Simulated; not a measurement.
# ZnSe (Stilleite): G0W0 on DFT+U starts

Wanted: the sensitivity of G0W0 for ZnSe (Stilleite) to the U on Zn d.

Main program and level: unnamed code; G0W0 on a series of starts, plane waves, PAW.

**The experiments to reproduce.**

- Gap 2.695 ± 0.003 eV: excitonic gap from free-exciton PL, not corrected for exciton binding; photoluminescence; 300 K; bulk crystal (Bridgman-grown crystal, polished and etched) (“Alloy Disordering Effects on the Thermal Conductivity and Energy Gap Temperature Dependence of Cd1−xZnxSe Ternary Crystals Grown by the Bridgman Method”, 2023, pmc:10253836).

### 1. Starting point

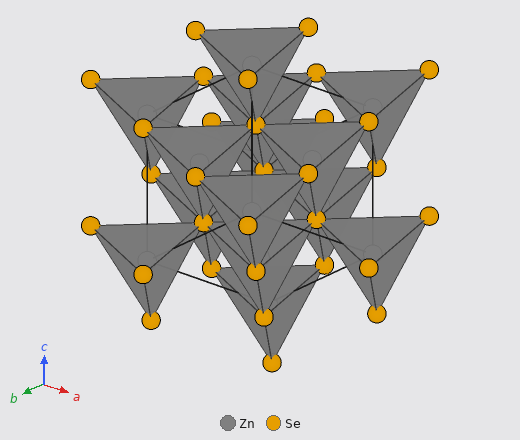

The starting structure, seen from a free direction (zinc grey, selenium orange). This picture shows the conventional cell, with its axes. Some periodic images of atoms are drawn too.

The cell and positions come from the Crystallography Open Database and are kept as given unless a step says otherwise.

### 2. Start PBE

Now the one-shot GW correction: screening in the RPA, then the self-energy of the levels asked for. This step takes PAW set soft_1 files.

This step: G0W0 on PBE, plane waves, PAW; PAW set soft_1.

Contents of input.yaml:

```yaml
crystal:
  lattice:
    - [0.0, 2.8338, 2.8338]
    - [2.8338, 0.0, 2.8338]
    - [2.8338, 2.8338, 0.0]
  atoms:
    - { symbol: Zn, position: [0.0, 0.0, 0.0] }
    - { symbol: Se, position: [0.25, 0.25, 0.25] }
kpoints:
  mp_grid: { grid: [6, 6, 6] }
hamiltonian:
  xc: pbe
  pseudopotentials: { kind: paw, paw: { folder: soft_1 } }
scf:
  occupations: { method: fixed }
gw:
  n_empty_bands: 189
  ecut_chi: 150.0
  qp_bands: [v2, c2]
  qp_kpoints: band_edges
  screening: { model: contour_deformation }
```

Command:

```
> dft run input.yaml --threads 3 --pin off --max-ram 92160MiB --backend cuda --events-out ev --progress --plain --runs-dir out --devices 1 --max-vram 13GiB
```

Numbers of over 12 decimals in the logs are rounded to 6 here.

What it wrote:

```text
GPUs: using 1 of 1 available (devices: 1).
Engine: dft, x86_64-unknown-linux-gnu
Pseudopotentials: kind: paw
Pseudopotential: Zn, paw, valence charge 12, recommended cutoff 420 eV (normal), soft_1/Zn.paw
Pseudopotential: Se, paw, valence charge 16, recommended cutoff 420 eV (normal), soft_1/Se.paw
Functional definition: PBE
  parameter kappa = 0.804
  parameter beta = 0.066725
  exchange = pbe_x(kappa = kappa, mu = beta*pi^2/3)
  correlation = pbe_c(beta = beta)
device memory: the entry about to start is reckoned to put 0.5 GiB on a device that reports 60.8 GiB free (of which the cap on the GPU budget leaves the run 13.0 GiB)
GPU FFT provider: cuFFT
GPU libraries: cuBLAS 13.8.2, cuFFT 12.4.0, cuSOLVER 12.3.4
Crystal: 2 atoms, lattice volume = 45.513 Å³
Basis set: ecut = 420 eV, 893 PW (Γ)
Bands: 18, of which v1, the nominal top of the filled ones, is band 14 counted from 1 (13 counted from 0)
Symmetry: 24 space group operations
Space group: F-43m (ITA 216), of the structure as read, at distance tolerance 3.6e-5 Å
k-points: 16 of 216 (time reversal used)
Non-local potential: Zn, projectors of the file, l = 0: 2, l = 1: 2, l = 2: 3, l = 3: 1
Non-local potential: Se, projectors of the file, l = 0: 2, l = 1: 2, l = 2: 3, l = 3: 1
PAW form: soft (Blöchl's): semilocal exchange-correlation on the pseudo side does not see the compensation charge
PAW one-centre angular grid: Zn, 590 points (default); XC on 64 Gauss nodes
PAW one-centre angular grid: Se, 590 points (default); XC on 64 Gauss nodes
Initial density: superposition of atomic densities (chi_scale 0.1, normalization cell, long waves kept (reshape's long-wave potential 0.00 eV rms))
Initial wavefunctions: pseudopotential atomic-orbital guess
GPU buffer pool allocated for 19683 grid points (all kernels)
GPU transforms: local potential and band sums: pruned to the plane-wave sphere, on 25×27×27
Functional: x = pbe(κ = 0.804, μ = 0.219515), c = pbe(β = 0.066725)
SCF iter   1: F=—  HF=-8789.866734 eV  |F-HF|=—  |Δ(HF+E_count)|=         —  Δρ=6.16e-2  dr2=1.05e0  ethr=3.10e-3  ⟨swp⟩=4.5  Hψ=1409  notcnv=0  defer=24
preconditioner: auto → none  [insulator: Δε(μ)=1.156 eV  Ē_g=12.789 eV  n_scr=14 (ndim 8)  ℏωp=23.4 eV  f_vac=0.060  ε∞_Penn≈4.3]
SCF iter   2: F=—  HF=-8789.623626 eV  |F-HF|=—  |Δ(HF+E_count)|=   2.43e-1  Δρ=2.56e-2  dr2=1.98e-1  ethr=3.10e-3  ⟨swp⟩=3.0  Hψ=637  notcnv=0  defer=25
SCF iter   3: F=—  HF=-8789.537760 eV  |F-HF|=—  |Δ(HF+E_count)|=   8.59e-2  Δρ=1.23e-2  dr2=3.66e-2  ethr=7.07e-4  ⟨swp⟩=2.0  Hψ=580  notcnv=0  defer=28
SCF iter   4: F=—  HF=-8789.532202 eV  |F-HF|=—  |Δ(HF+E_count)|=   5.56e-3  Δρ=2.77e-3  dr2=2.01e-3  ethr=1.31e-4  ⟨swp⟩=2.0  Hψ=582  notcnv=0  defer=26
SCF iter   5: F=—  HF=-8789.532521 eV  |F-HF|=—  |Δ(HF+E_count)|=   3.20e-4  Δρ=9.94e-4  dr2=3.00e-4  ethr=7.18e-6  ⟨swp⟩=2.2  Hψ=474  notcnv=0  defer=28
SCF iter   6: F=—  HF=-8789.532598 eV  |F-HF|=—  |Δ(HF+E_count)|=   7.68e-5  Δρ=7.77e-5  dr2=2.15e-6  ethr=1.07e-6  ⟨swp⟩=2.0  Hψ=548  notcnv=0  defer=28
SCF iter   7: F=—  HF=-8789.532596 eV  |F-HF|=—  |Δ(HF+E_count)|=   1.49e-6  Δρ=3.39e-5  dr2=4.70e-7  ethr=7.69e-9  ⟨swp⟩=2.0  Hψ=512  notcnv=0  defer=2
SCF iter   8: F=-8789.532596 eV  HF=-8789.532596 eV  |F-HF|=3.05e-8  |Δ(HF+E_count)|=   1.12e-7  Δρ=1.25e-5  dr2=3.89e-8  ethr=3.57e-10  ⟨swp⟩=3.2  Hψ=1226  notcnv=0
SCF 1 converged in 8 iterations: F = -8789.532596 eV  dr2 = 3.89e-8
[...]
device memory: the entry about to start is reckoned to put 0.6 GiB on a device that reports 59.2 GiB free (of which the cap on the GPU budget leaves the run 13.0 GiB)
NSCF: frozen V_eff on 16 k-points, pencils in batches of 32, up to order 72
[...]
device memory: the entry about to start is reckoned to put 3.3 GiB on a device that reports 58.5 GiB free (of which the cap on the GPU budget leaves the run 13.0 GiB)
NSCF: frozen V_eff on 16 k-points
G₀W₀ screening: q 1/16
[... further progress lines ...]
device memory: the entry about to start is reckoned to put 0.3 GiB on a device that reports 55.7 GiB free (of which the cap on the GPU budget leaves the run 13.0 GiB)
NSCF: frozen V_eff on 1 k-points
device memory: the entry about to start is reckoned to put 0.3 GiB on a device that reports 55.7 GiB free (of which the cap on the GPU budget leaves the run 13.0 GiB)
NSCF: frozen V_eff on 1 k-points
SCF converged after 8 iterations
Free energy (F): -8789.532596 eV
Harris-Foulkes:  -8789.532596 eV  (|F-HF|=3.05e-8)
Internal energy: -8789.532596 eV  (E = F + TS)
E sigma→0 (E₀):  -8789.532596 eV
Fermi energy:    6.544767 eV
--- Per-component energies (eV) ---
  E_band       = -388.098897
  E_kinetic    = 258.372087
  E_local      = -4840.128192  (includes V_loc(G=0)·N_el)
  E_nonlocal   = 466.004617
  E_hartree    = 2238.884218
  E_xc         = -163.575035
  E_vxc        = -141.453279  (∫ρ·V_xc dr)
  E_paw        = -4028.146788  (= ΣΔE_a)
  E_vpaw       = -608.668046  (= ΣTr[D̂ρ^β])
  E_aug_tail   = -0.000658  (compensation charges beyond the density's cutoff)
  E_ewald      = -2720.942845
  E_smearing   = -0.000000  (= −TS)
  E_closure    = 0.000000  (closes the sum)
  Σ components = -8789.532596   (vs F -8789.532596, Δ=0.00e0)
--- Band table (eV; the first three rows and the last of 16) ---
  k-point 0: bands = [... 10 lower, 0.3713, 6.5448, 6.5448, 6.5448, 7.8279, 12.3510, 12.3510, 12.3510]
  k-point 1: bands = [... 10 lower, 0.3695, 4.6398, 6.2920, 6.2920, 9.0899, 12.4158, 12.7532, 12.7532]
  k-point 2: bands = [... 10 lower, 0.3777, 2.4879, 5.8639, 5.8639, 9.2213, 13.0263, 13.0263, 14.1075]
  k-point 15: bands = [... 10 lower, 0.6421, 1.8384, 3.9204, 3.9911, 11.0144, 11.3476, 14.8108, 15.1460]
--- G₀W₀: contour deformation, 7 samples at zero and on the imaginary axis and 3 off it, 216 q-points, 189 empty bands' worth ---
  eigenvalues of the whole cell's RPA ε∞ on this k-mesh (on a slab, of 1 + 4πα/V) = 8.5312, 8.5312, 8.5312; static W/v taken at q = 0 is 0.117217
  bands read: the sum over 203 bands ends inside a degenerate multiplet in 3 slots, whose members it reads at an even weight; the widest, k=1: bands 203 to 204 (counted from 1) at 1/2 each
  gw.qp_kpoints: band_edges: 9 of 16 stored k-points solved, in 1 pass; an edge of the gap read off the rows below is read off those points alone
    valence top: of the k-points left out ik 7 came nearest to being solved in a further pass, in band 14 (counted from 1, as in the quasiparticle table): it holds the edge there only if its correction is more favourable than any solved in that band by at least 0.900 eV; those differ by 0.087 eV
    conduction bottom: of the k-points left out ik 10 came nearest to being solved in a further pass, in band 15 (counted from 1, as in the quasiparticle table): it holds the edge there only if its correction is more favourable than any solved in that band by at least 1.890 eV; those differ by 0.381 eV
    ik  band        ε_KS         Σx   Σc(E_QP)       V_xc       Z   E_QP_lin       E_QP  E_QP is
     0    13      6.5448   -21.8076     2.0988   -18.8852  0.7633     5.6991     5.7212  root
     0    14      6.5448   -21.8076     2.0988   -18.8852  0.7633     5.6991     5.7212  root
     0    15      7.8279    -9.8091    -3.7478   -13.8307  0.7916     8.1032     8.1018  root
     0    16     12.3510    -6.9755    -4.4315   -11.6489  0.7730    12.5943    12.5929  root
     1    13      6.2920   -21.3509     2.1371   -18.3763  0.7619     5.4310     5.4546  root
     1    14      6.2920   -21.3509     2.1371   -18.3763  0.7619     5.4310     5.4546  root
     1    15      9.0899   -10.0160    -3.8209   -14.0974  0.7843     9.3517     9.3504  root
     1    16     12.4158    -7.6970    -4.4076   -12.3082  0.7704    12.6206    12.6195  root
     2    13      5.8639   -20.6601     2.2203   -17.5790  0.7590     4.9768     5.0031  root
     2    14      5.8639   -20.6601     2.2203   -17.5790  0.7590     4.9768     5.0031  root
     2    15      9.2213    -8.8948    -3.9754   -13.1609  0.7871     9.5138     9.5121  root
     2    16     13.0263    -7.1897    -4.5183   -11.9318  0.7644    13.2513    13.2501  root
     3    13      5.6760   -20.3480     2.2527   -17.2255  0.7576     4.7787     4.8062  root
     3    14      5.6760   -20.3480     2.2527   -17.2255  0.7576     4.7787     4.8062  root
[...]
9    16     10.4590    -8.9547    -4.0341   -13.2166  0.7796    10.6878    10.6866  root
    12    13      4.3580   -18.3308     2.5090   -14.9110  0.7442     3.4114     3.4471  root
    12    14      4.3580   -18.3308     2.5090   -14.9110  0.7442     3.4114     3.4471  root
    12    15      9.5320    -7.0757    -3.5961   -10.6440  0.7954     9.5042     9.5042  root
    12    16     10.0068    -9.0050    -3.8442   -13.0760  0.7847    10.2347    10.2335  root
```

Elapsed: 26 s, on 1 × NVIDIA H100 80GB HBM3 (shared by 6 runs) with 3 threads of AMD EPYC 7R13 (Zen 3), shared host; peak memory 1.2 GiB.

This step gave:

```yaml
bands_summed: 203
rpa_eps_infinity_on_this_mesh_eigenvalues: 8.531, 8.531, 8.531
plane_waves_in_the_screening_matrix: 181
q_points_in_the_mesh: 216
g0w0_gap_on_the_mesh: 2.381 eV
k_of_the_valence_top: 0, 0, 0
k_of_the_conduction_bottom: 0, 0, 0
starting_gap_on_the_mesh: 1.283 eV
z_at_the_valence_top: 0.7633
z_at_the_conduction_bottom: 0.7916
least_direct_g0w0_gap_on_the_computed_points: 2.381 eV
```

The gap on the mesh goes from 1.28 eV to 2.38 eV, a correction of +1.10 eV. Between the two edge states, bare exchange in place of the xc potential would open the gap by 6.94 eV, and correlation takes back 5.85 eV.

### 3. Start PBE+U(Zn-d,2)

A Hubbard term shifts the chosen shell in the start, and with it the screening and the orbitals.

This step: G0W0 on PBE+U, plane waves, PAW; PAW set soft_1.

Changes to input.yaml since step 2:

```diff
@@ -12,2 +12,5 @@
   xc: pbe
+  hubbard:
+    projectors: ortho-atomic
+    sites: [{ species: Zn, l: d, u_eff: 2.0 }]
   pseudopotentials: { kind: paw, paw: { folder: soft_1 } }
```

What it wrote:

```text
GPUs: using 1 of 1 available (devices: 1).
[...]
GPU FFT provider: cuFFT
GPU libraries: cuBLAS 13.8.2, cuFFT 12.4.0, cuSOLVER 12.3.4
Crystal: 2 atoms, lattice volume = 45.513 Å³
Basis set: ecut = 420 eV, 893 PW (Γ)
Bands: 18, of which v1, the nominal top of the filled ones, is band 14 counted from 1 (13 counted from 0)
Symmetry: 24 space group operations
[...]
k-points: 16 of 216 (time reversal used)
[...]
GPU buffer pool allocated for 19683 grid points (all kernels)
[...]
SCF iter   1: F=—  HF=-8789.858219 eV  |F-HF|=—  |Δ(HF+E_count)|=         —  Δρ=6.15e-2  dr2=1.05e0  ethr=3.10e-3  ⟨swp⟩=4.5  Hψ=1409  notcnv=0  defer=24
[...]
SCF iter   8: F=-8789.518144 eV  HF=-8789.518144 eV  |F-HF|=2.42e-8  |Δ(HF+E_count)|=   5.88e-8  Δρ=1.08e-5  dr2=2.94e-8  ethr=3.57e-10  ⟨swp⟩=4.0  Hψ=1064  notcnv=0
SCF 1 converged in 8 iterations: F = -8789.518144 eV  dr2 = 2.94e-8
[...]
Occupation matrices written to <dir>
[...]
0    13      6.5017   -21.1925     1.9693   -18.4271  0.7656     5.6875     5.7057  root
     0    14      6.5017   -21.1925     1.9693   -18.4271  0.7656     5.6875     5.7057  root
     0    15      7.8328    -9.7970    -3.7441   -13.8224  0.7934     8.1156     8.1142  root
     0    16     12.3553    -6.9682    -4.4247   -11.6445  0.7750    12.6084    12.6069  root
     1    13      6.2508   -20.7510     2.0098   -17.9300  0.7641     5.4201     5.4396  root
     1    14      6.2508   -20.7510     2.0098   -17.9300  0.7641     5.4201     5.4396  root
     1    15      9.0931    -9.9893    -3.8215   -14.0807  0.7861     9.3644     9.3630  root
     1    16     12.4177    -7.6661    -4.4051   -12.2849  0.7724    12.6325    12.6313  root
[...]
12    13      4.3383   -17.9602     2.4205   -14.6369  0.7462     3.4041     3.4355  root
    12    14      4.3383   -17.9602     2.4205   -14.6369  0.7462     3.4041     3.4355  root
    12    15      9.5322    -6.9933    -3.6044   -10.5752  0.7973     9.5098     9.5097  root
    12    16     10.0077    -8.9139    -3.8544   -13.0056  0.7866    10.2462    10.2451  root
[key lines of the parts left out:]
SCF converged after 8 iterations
Free energy (F): -8789.518144 eV
Fermi energy:    6.501679 eV
```

Elapsed: 24 s, on 1 × NVIDIA H100 80GB HBM3 (shared by 6 runs) with 3 threads; peak memory 1.2 GiB.

This step gave:

```
bands summed                                 : 203
RPA ε∞ on this mesh (eigenvalues)            : 8.304, 8.304, 8.304
plane waves in the screening matrix          : 181
q-points in the mesh                         : 216
G0W0 gap on the mesh                         : 2.409 eV
k of the valence top                         : 0, 0, 0
k of the conduction bottom                   : 0, 0, 0
starting gap on the mesh                     : 1.331 eV
Z at the valence top                         : 0.7656
Z at the conduction bottom                   : 0.7934
least direct G0W0 gap on the computed points : 2.409 eV
```

Against the run with 6×6×6 mesh, 189 empty bands, screening to 150 eV, PAW set soft_1 files on PBE, the gap moves by +0.03 eV, while the start moved by +0.05 eV.

### 4. Start PBE+U(Zn-d,3)

Changes to input.yaml since step 3:

```diff
@@ -14,3 +14,3 @@
     projectors: ortho-atomic
-    sites: [{ species: Zn, l: d, u_eff: 2.0 }]
+    sites: [{ species: Zn, l: d, u_eff: 3.0 }]
   pseudopotentials: { kind: paw, paw: { folder: soft_1 } }
```

What it wrote:

```text
GPUs: using 1 of 1 available (devices: 1).
[...]
GPU FFT provider: cuFFT
GPU libraries: cuBLAS 13.8.2, cuFFT 12.4.0, cuSOLVER 12.3.4
Crystal: 2 atoms, lattice volume = 45.513 Å³
Basis set: ecut = 420 eV, 893 PW (Γ)
Bands: 18, of which v1, the nominal top of the filled ones, is band 14 counted from 1 (13 counted from 0)
Symmetry: 24 space group operations
[...]
k-points: 16 of 216 (time reversal used)
[...]
1    16     12.4185    -7.6525    -4.4040   -12.2745  0.7731    12.6376    12.6365  root
[...]
12    13      4.3310   -17.8368     2.3914   -14.5437  0.7470     3.3990     3.4293  root
    12    14      4.3310   -17.8368     2.3914   -14.5437  0.7470     3.3990     3.4293  root
    12    15      9.5323    -6.9576    -3.6079   -10.5452  0.7981     9.5121     9.5121  root
    12    16     10.0081    -8.8744    -3.8585   -12.9749  0.7874    10.2512    10.2501  root
[key lines of the parts left out:]
SCF converged after 8 iterations
Free energy (F): -8789.511543 eV
Fermi energy:    6.483802 eV
```

Elapsed: 27 s, on 1 × NVIDIA H100 80GB HBM3 (shared by 6 runs) with 3 threads; peak memory 1.2 GiB; 28 s of CPU time.

Numbers from this step:

| Item | Value |
| --- | --- |
| bands summed | 203 |
| RPA ε∞ on this mesh (eigenvalues) | 8.212, 8.212, 8.212 |
| plane waves in the screening matrix | 181 |
| G0W0 gap on the mesh | 2.423 eV |
| k of the valence top | 0, 0, 0 |
| k of the conduction bottom | 0, 0, 0 |
| starting gap on the mesh | 1.351 eV |
| least direct G0W0 gap on the computed points | 2.423 eV |

Against the run with 6×6×6 mesh, 189 empty bands, screening to 150 eV, PAW set soft_1 files on PBE+U(Zn-d,2), the gap moves by +0.015 eV, while the start moved by +0.02 eV.

### 5. Start PBE+U(Zn-d,5)

Changes to input.yaml since step 4:

```diff
@@ -14,3 +14,3 @@
     projectors: ortho-atomic
-    sites: [{ species: Zn, l: d, u_eff: 3.0 }]
+    sites: [{ species: Zn, l: d, u_eff: 5.0 }]
   pseudopotentials: { kind: paw, paw: { folder: soft_1 } }
```

What it wrote:

```text
GPUs: using 1 of 1 available (devices: 1).
[...]
GPU FFT provider: cuFFT
GPU libraries: cuBLAS 13.8.2, cuFFT 12.4.0, cuSOLVER 12.3.4
Crystal: 2 atoms, lattice volume = 45.513 Å³
Basis set: ecut = 420 eV, 893 PW (Γ)
Bands: 18, of which v1, the nominal top of the filled ones, is band 14 counted from 1 (13 counted from 0)
Symmetry: 24 space group operations
[...]
k-points: 16 of 216 (time reversal used)
[...]
1    16     12.4200    -7.6281    -4.4019   -12.2557  0.7745    12.6470    12.6457  root
[...]
12    13      4.3198   -17.6611     2.3500   -14.4083  0.7483     3.3883     3.4170  root
    12    14      4.3198   -17.6611     2.3500   -14.4083  0.7483     3.3883     3.4170  root
    12    15      9.5325    -6.8950    -3.6138   -10.4923  0.7994     9.5160     9.5160  root
    12    16     10.0090    -8.8053    -3.8653   -12.9205  0.7887    10.2601    10.2589  root
[key lines of the parts left out:]
SCF converged after 8 iterations
Free energy (F): -8789.499404 eV
Fermi energy:    6.453594 eV
```

Wall time 17 s (1 × NVIDIA H100 80GB HBM3 (shared by 6 runs) with 3 threads); peak memory 1.2 GiB; 15 s of CPU time.

This step gave:

```yaml
bands_summed: 203
rpa_eps_infinity_on_this_mesh_eigenvalues: 8.061, 8.061, 8.061
plane_waves_in_the_screening_matrix: 181
g0w0_gap_on_the_mesh: 2.452 eV
k_of_the_valence_top: 0, 0, 0
k_of_the_conduction_bottom: 0, 0, 0
starting_gap_on_the_mesh: 1.386 eV
least_direct_g0w0_gap_on_the_computed_points: 2.452 eV
```

Against the run with 6×6×6 mesh, 189 empty bands, screening to 150 eV, PAW set soft_1 files on PBE+U(Zn-d,3), the gap moves by +0.03 eV, while the start moved by +0.03 eV.

### 6. The series

All with 6×6×6 mesh, 189 empty bands, screening to 150 eV, PAW set soft_1 files. Times are wall times on 1 × NVIDIA H100 80GB HBM3 (shared by 6 runs) with 3 threads of AMD EPYC 7R13 (Zen 3), shared host, good to a factor of about two.

| U on Zn d (eV) | starting gap (eV) | G0W0 gap (eV) | shift (eV) | mean RPA ε∞ | time |
| --- | --- | --- | --- | --- | --- |
| 0 | 1.28 | 2.38 | +1.10 | 8.53 | 26 s |
| 2 | 1.33 | 2.41 | +1.08 | 8.30 | 24 s |
| 3 | 1.35 | 2.42 | +1.07 | 8.21 | 27 s |
| 5 | 1.39 | 2.45 | +1.07 | 8.06 | 17 s |

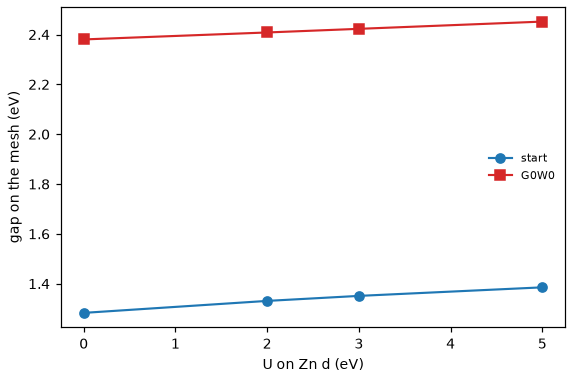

Starting and G0W0 gaps against the U on Zn d.

### 7. What came out

```
PBE           : start 1.28 eV, G0W0 2.38 eV
PBE+U(Zn-d,2) : start 1.33 eV, G0W0 2.41 eV
PBE+U(Zn-d,3) : start 1.35 eV, G0W0 2.42 eV
PBE+U(Zn-d,5) : start 1.39 eV, G0W0 2.45 eV
known limits  : not at the basis limit; no spin-orbit coupling
```

From 0 to 5 eV the starting gap changes by +0.10 eV and the G0W0 gap by +0.07 eV, while the mean ε∞ goes from 8.53 to 8.06. The correction stays positive over the whole series, so no start here reproduces itself. Against experiment, by G0W0@PBE: the direct gap of 2.38 eV lies −0.31 eV from the measured 2.695 ± 0.003 eV (exciton, 300 K, 2023). An exciton line or allowed optical edge lies below the quasiparticle gap by the binding energy; a forbidden edge can push the onset above it. The fundamental gap at the top of the series is 2.45 eV. These are gaps on a coarse mesh. The calculation has static nuclei and no excitons; a measured gap holds zero-point and thermal motion, which mostly lowers it. Against the values above the computed gap that would widen the miss. Too strong a screening could explain it: the start's gap is only 1.28 eV, and one shot does not repair that. Bands and cutoff are finite, so the gap is not at the basis limit. The miss can reach some tenths of an eV and take either sign; the mesh is an error of its own. The many-body steps are scalar-relativistic: spin-orbit coupling is not in them.

[Paths, hosts, dates, memory and timing lines, banners, echoed tables and standing remarks are left out of the program output.]

[Logs are printed without paths, hosts, clocks, repeated set-up lines and the standing remarks that a program may print on its own settings, such as how far it seeks lower states.]

[Runs of the session that timed out or met a known fault of the program may be left out.]

[Cells called generated may have been cut or substituted from an entry of the Crystallography Open Database or the Materials Project.]

[Hosts, paths, dates, database ids (printed as entryN), source tags and the programs' standing remarks are cut or masked in the printed files.]
